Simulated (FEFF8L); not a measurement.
# NbP: extended fine structure at the Nb K edge

NbP, tetragonal, space group I4₁md (No. 109); a = 3.350 Å and c = 11.480 Å. The EXAFS of the Nb atoms was computed with FEFF from the structure: scattering paths within 5.5 Å, amplitude factor 1. Left: the oscillations, weighted by k². Right: the size of their Fourier transform over k from 3 to 14.5 1/Å. Ticks at the foot mark the neighbours' distances.

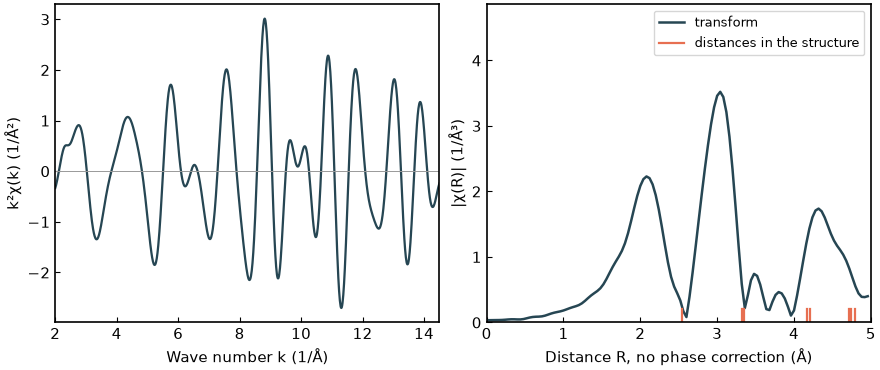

The transform's first clear peak stands at 2.08 Å, 0.46 Å short of the nearest shell (six P at 2.55 Å): without a phase correction peaks appear at too small a distance. Farther out follow four Nb at 3.32 Å, four Nb at 3.35 Å and two P at 4.17 Å. The highest peak lies at 3.04 Å. Thermal motion is put in for 20 K by a Debye model, whose Debye temperature of 370 K is assumed. As all pairs share one Debye temperature, stiff bonds come out too soft and soft ones too stiff. The cell is a computed one, so distances may differ a little from measured ones.

Run time: 11 s on 1 thread of Intel Xeon Platinum 8488C (Sapphire Rapids), shared host (FEFF8L, EXAFS paths, NbP, core hole full).
